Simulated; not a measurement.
# H_i (antibonding, by P) (−1) in a 54-atom cell of BP (F-43m), part 2 of 2

Wanted: the geometry of H_i (antibonding, by P) at charge −1 in BP (F-43m), and the states that it brings. We take a cell of 54 host atoms with 1 H put in.

Plane-wave PAW DFT, r2SCAN; relaxation and single points of a defect supercell at fixed charge in a uniform background.

So far: The starting structure; Relaxation, r2SCAN.

**3. Single point on the relaxed structure**

Level of this step: plane-wave PAW DFT, r2SCAN; single point of a charged defect supercell on the structure relaxed with r2SCAN; PAW set soft_1.

This run also reports how far each state near the gap is spread.

Input file qm1.point/input.yaml:

```yaml
crystal:
  checkpoint: "../qm1.relax.run"
  host: checkpoint
total_charge: -1
basis:
  ecutwfc: 500
  xc_grid: 2
hamiltonian:
  xc: r2scan
  pseudopotentials: { kind: paw, paw: { folder: soft_1 } }
kpoints:
  mp_grid: { grid: [2, 2, 2], shift: [0.5, 0.5, 0.5] }
scf:
  occupations: { method: fixed }
  max_iter: 80
output:
  forces: true
  eigenvalues: true
  charged_corrections:
    epsilon: 9.31
    static_epsilon: 9.42
    defect_position: [0.189277, 0.522611, 0.522611]
  eigenstates: { localisation: true }
  populations: true
  band_densities: [{ bands: [v1, v1] }, { bands: [c1, c1] }]
  write_density: true
  write_potential: true
  volumetric_format: npy
  elf: true
checkpoint:
  read: "../qm1.relax.run"
  write: "../qm1.point.run"
  compress: false
  write_wavefunctions: false
  write_every: 100000
```

Started as:

```bash
> dft run input.yaml --threads 4 --pin off --max-ram 7536MiB --backend cpu --events-out ev --progress --plain --runs-dir out
```

Numbers of over 12 decimals in the logs are rounded to 6 here.

Log:

```text
[...]
crystal.checkpoint: the structure is that of <dir>, a `relax` run, at its step 7: its result, under r2scan at a charge of -1 e; 55 atoms read, 0 with a starting moment; crystal.structure_sha256 for this input is
[...]
Crystal: 55 atoms, lattice volume = 688.559 Å³
Basis set: ecut = 500 eV, 17477 PW (Γ), exchange–correlation on 150×150×150 points (8 copies of the dense FFT grid, shifted against one another)
Bands: 164, of which v1, the nominal top of the filled ones, is band 109 counted from 1 (108 counted from 0)
Symmetry: 1 space group operations
[...]
k-points: 4 of 8 (time reversal used)
[...]
SCF iter   1: F=—  HF=-24752.623134 eV  |F-HF|=—  |Δ(HF+E_count)|=         —  Δρ=1.07e-6  dr2=5.96e-9  dr2_τ=1.79e-10  ethr=8.67e-12  ⟨swp⟩=3.0  Hψ=1538  notcnv=0
[...]
SCF iter   2: F=-24752.623134 eV  HF=-24752.623134 eV  |F-HF|=2.26e-9  |Δ(HF+E_count)|=   3.74e-9  Δρ=6.65e-7  dr2=2.22e-9  dr2_τ=5.54e-11  ethr=2.73e-12  ⟨swp⟩=8.8  Hψ=3172  notcnv=0
SCF 1 converged in 2 iterations: F = -24752.623134 eV  dr2 = 2.22e-9
[...]
SCF converged after 2 iterations
Free energy (F): -24752.623134 eV
[...]
Internal energy: -24752.623134 eV  (E = F + TS)
E sigma→0 (E₀):  -24752.623134 eV
Fermi energy:    8.624241 eV
[...]
--- Forces (eV/Å), atoms counted from 1 ---
  atom   1  B     -0.00071362     0.00241287    -0.00326714
  atom   2  P      0.00327309    -0.00288317    -0.00025487
  [... 1 atom left out ...]
  atom   4  P     -0.00248982    -0.00128074    -0.00216911
  [... 3 atoms left out ...]
  atom   8  P     -0.00064994    -0.00574058    -0.00099670
  [... 1 atom left out ...]
  atom  10  P     -0.00396249    -0.00972678    -0.00551680
  atom  11  B      0.00254439     0.00549844    -0.00005024
  [... 5 atoms left out ...]
  atom  17  B     -0.00317973     0.00295796     0.00068971
  [... 9 atoms left out ...]
  atom  27  B     -0.00123209     0.00594692     0.00078786
  [... 1 atom left out ...]
  atom  29  B     -0.00237019    -0.00391776    -0.00252966
  [... 3 atoms left out ...]
  atom  33  B     -0.00107272     0.00221435    -0.00580607
  [... 12 atoms left out ...]
  atom  46  P     -0.00217110    -0.00251571    -0.00174777
  [... 8 atoms left out ...]
  atom  55  H      0.01796273     0.01641898     0.01835539
  max |Σ_I F_I| component: 1.76e-3 eV/Å
--- Charged-cell corrections in eV (Makov–Payne, q = -1.000 e, ε = 9.310 of the electrons, 9.420 with the ions) ---
[...]
E_corr1          = +0.252948  (monopole, q²α_M/2εL)
  F Makov-Payne    = n/a  (the rows are of the electrons' constant alone; dft place-levels tells what screens the charge)
[...]
--- Band table (eV) ---
[...]
[... further k-points left out ...]
--- Löwdin populations: 55 sites ---
  site symbol       q [e]
     0      B      3.5773
     1      P      4.3810
  [... 1 atom left out ...]
     3      P      4.3558
  [... 3 atoms left out ...]
     7      P      4.3559
  [... 1 atom left out ...]
     9      P      4.3547
    10      B      3.5802
  [... 5 atoms left out ...]
    16      B      3.5807
  [... 9 atoms left out ...]
    26      B      3.5803
  [... 1 atom left out ...]
    28      B      3.5809
  [... 3 atoms left out ...]
    32      B      3.5808
  [... 12 atoms left out ...]
    45      P      4.3558
  [... 8 atoms left out ...]
    54      H      1.2242
  spilling = 0.008181 (of n_electrons = 218.000000)
--- Band densities, each state counted as filled ---
  window                                       electrons  max residual (eV)  cut levels
  bands: [v1, v1]                               2.000000             3.2e-9           0
  bands: [c1, c1]                               2.000000             1.8e-5           1
```

The job ended after 11 s (4 threads of Intel Xeon 6975P-C (Granite Rapids), shared host; peak memory 2.9 GiB; 42 s of CPU time).

From eigenstates.tsv, first k-point; energies on the run's zero. The participation number counts the atoms that a state is spread over, of 55; bands count from 0.

```tsv
spin	band	energy (eV)	occupation	participation	largest share on	share
both	103	6.957	2.00	52.5	B23	0.03
both	104	6.958	2.00	52.5	B31	0.03
both	105	7.102	2.00	52.1	B35	0.03
both	106	7.856	2.00	52.8	B23	0.03
both	107	7.857	2.00	52.8	B31	0.03
both	108	8.159	2.00	9.1	H55	0.30
both	109	9.939	0.00	53.7	P38	0.02
both	110	9.939	0.00	53.7	P38	0.02
both	111	10.048	0.00	51.4	P38	0.03
both	112	10.237	0.00	50.7	B51	0.03
both	113	10.237	0.00	50.7	P24	0.03
```

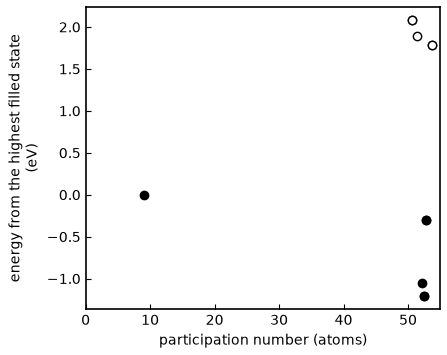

States next to the filling edge at the first k-point: energy against spread. Filled marks are occupied, open marks empty.

Under r2SCAN at the first k-point of a 2×2×2 shifted mesh, the highest filled state is spread over 9 of 55 atoms, and the lowest empty one, 1.78 eV above it, is spread over 54 of 55 atoms.

Valence electrons by atom (Löwdin), nearest atoms first, with the excess over far atoms of the same element, which can also hold differences between inequivalent host sites (the log counts sites from 0):

```tsv
atom	distance from the centre (Å)	electrons	excess
H55	0.56	1.224	-
P10	1.44	4.355	-0.034
B29	2.09	3.581	0.004
B33	2.10	3.581	0.004
B17	2.10	3.581	0.004
P4	2.20	4.356	-0.033
P8	2.21	4.356	-0.033
P46	2.21	4.356	-0.033
```

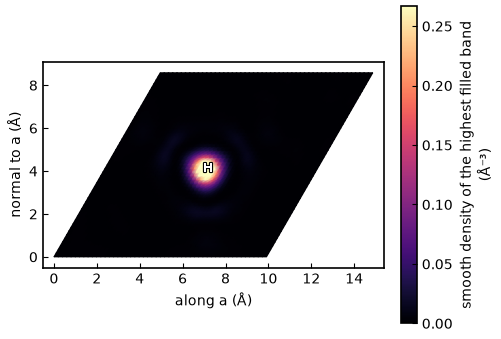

Smooth density of the highest filled band in the ac plane at fractional y = 0.523, through the centre, with atoms of H within 0.45 Å of it.

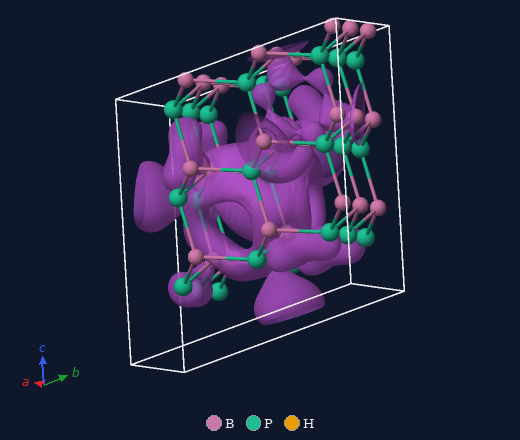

Surface of smooth density of the highest filled band = 0.0045 Å⁻³, which holds about 70 % of the integral of its size.

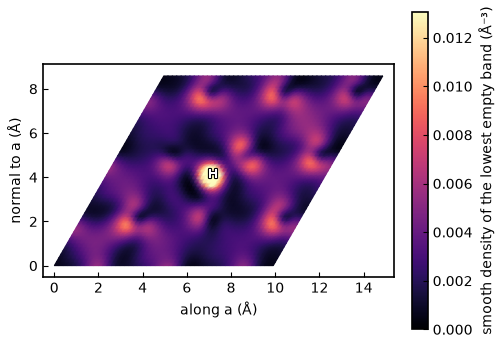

Smooth density of the lowest empty band in the ac plane at fractional y = 0.523, through the centre, with atoms of H within 0.45 Å of it.

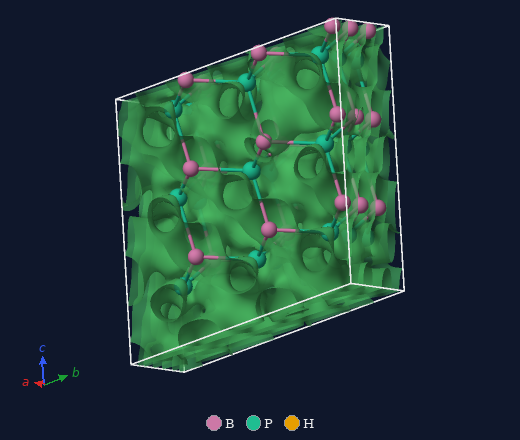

Surface of smooth density of the lowest empty band = 0.0025 Å⁻³, which holds about 70 % of the integral of its size.

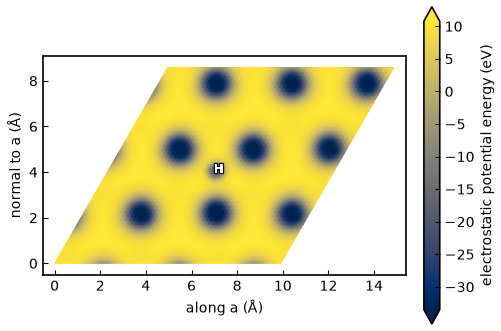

Electrostatic potential energy in the ac plane at fractional y = 0.523, through the centre, with atoms of H within 0.45 Å of it. With pseudopotentials it is smooth inside the atoms' cores, unlike the true potential.

From the caveats of place-levels on the r2SCAN run of this state at a 2×2×2 shifted mesh, each cut to its opening words:

- charge −1: its alignment with the host at atomic sites is doubtful: the mean over the far sites moves by +0.0557 eV from their farther parts to their nearer, more than [...]

**4. Outcome**

```
charge                                                                 : −1
total moment                                                           : none, the run has no spin polarisation
energy gained in the first finished relaxation of this state as set up : 1.87 eV, from the start as set up
largest displacement from the places given at the start                : 0.56 Å
neighbours of H55                                                      : P 1.96, P 1.96, P 1.97, P 2.00, B 2.35, B 2.35, B 2.35, B 2.37, B 2.37, B 2.37 Å
correction by place-levels, image charge and alignment (r2SCAN)        : 0.20 eV
highest filled state at the first k-point                              : spread over 9 of 55 atoms
lowest empty state at the first k-point                                : 1.78 eV above it, spread over 54 of 55 atoms
```

At charge −1 the cell relaxes by 1.87 eV from its start (a figure that depends in part on that start) in its first finished relaxation; after the last one (r2SCAN) atoms stand up to 0.56 Å from the places given at the start; at the first k-point the highest filled state is spread over 9 of 55 atoms and the lowest empty one lies 1.78 eV above it. place-levels (r2SCAN) holds charge −1 at 0 μB, and puts (0/−1) at 0.81 eV (no change of the lowest state) above the valence top, with a gap of 1.53 eV. The energy fell by 1.875 eV from the randomly displaced start; against the sites as typed, H55 ends farthest off, by 0.56 Å, once the mean shift is taken out. Against a neutral run at the same places, place-levels reads the difference in charge as narrow (1.24 Å where it is widest against the cell, wide from 1.40 Å); the carrier so read can be that of either run. What this leaves open: r2SCAN makes the gap too small and tends to spread out bound carriers.

[Logs are printed without paths, hosts, clocks, repeated set-up lines and the standing remarks that a program may print on its own settings, such as how far it seeks lower states.]

[Hosts, paths, dates, database ids (printed as entryN), source tags and the programs' standing remarks are cut or masked in the printed files.]

[A defect's name tells the site on which it was built; relaxed atoms can leave that site.]

[For some hosts the program warned that the k-mesh of the response run may be too coarse for force constants and the static dielectric constant; such warnings are not shown here.]
